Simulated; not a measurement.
**CoAsS3 (P4mm): the Drude term of Re ε in the infrared**

Re ε of CoAsS3 (P4mm) along x at low photon energies is read from one computed spectrum; the carriers' damping was typed as γ = 0.03 eV. x, y and z are the Cartesian axes of the input cell.

Cell: a, b, c = 4.425, 4.425, 4.768 Å (primitive vectors), 5 atoms.

Method: PBE+U, independent particles, k-mesh 8×8×7 with interpolation inside its cells, Gaussian parameter 0.2 eV.

Launch of the response step: `dft run input.yaml --threads 2 --pin off --max-ram 5120MiB --backend cpu --events-out ev --progress --plain --runs-dir out`. The run took 15.8 min, on 2 threads of Arm Neoverse V2, with other jobs on the host.

```
photon energy E (eV)  wavelength (µm)    Re ε
                0.25             4.96  -134.4
                0.30             4.13   -89.0
                0.35             3.54   -63.4
                0.40             3.10   -47.4
                0.50             2.48       ?
                0.60             2.07   -15.5
                0.70             1.77    -7.7
```

A Drude term over a constant background gives Re ε = ε_b − ωp²/(E² + γ²), linear in 1/(E² + γ²).

Working, on the rows shown:

| x = 1/(E² + γ²) (eV⁻²) | y = Re ε |
| --- | --- |
| 15.7729 | -134.4 |
| 11.0011 | -89 |
| 8.10373 | -63.4 |
| 6.21504 | -47.4 |
| 2.77085 | -15.5 |
| 2.03707 | -7.7 |

Means: x̄ = 7.6501, ȳ = -59.567. Σ(x − x̄)(y − ȳ) = -1232, Σ(x − x̄)² = 134.8. Slope = -1232 / 134.8 = -9.139; intercept = ȳ − slope · x̄ = 10.348. The line misses the rows shown by at most 1.2.

Q: Fill in the last column of the withheld row.

A: At x = 3.9857 the line gives y = -26.077. The run gave -27.8, so the interpolation is off by 1.7, 1.4 % of the range in the table.

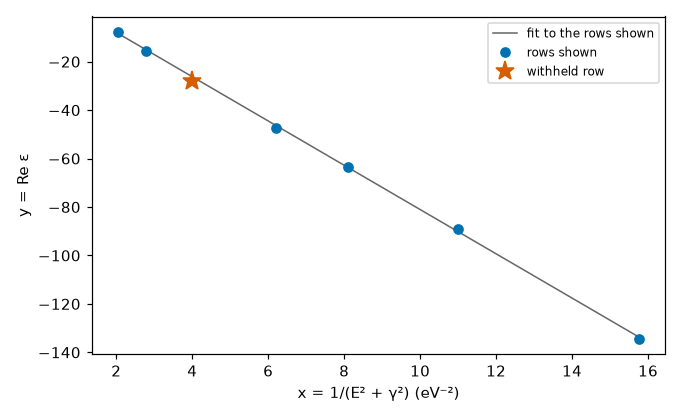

Refitted with all rows, the slope is -9.102 and the intercept 9.8383. These give ωp = √(−slope) = 3.02 eV, against 3.41 eV from the program's Fermi-surface sum, and an intercept of 9.8. Taking the program's Drude term off the rows leaves 50 at the lowest energy and 16 at the highest, so the background isn't constant: interband transitions lie in or near the window, and neither fitted number can be trusted. The structure is a model and need not exist. The values come from a sum over the points of one k-mesh and carry its error, which is largest for Fermi-surface quantities. Spin-orbit coupling is left out.

[Logs are printed without paths, hosts, clocks, repeated set-up lines and the standing remarks that a program may print on its own settings, such as how far it seeks lower states.]
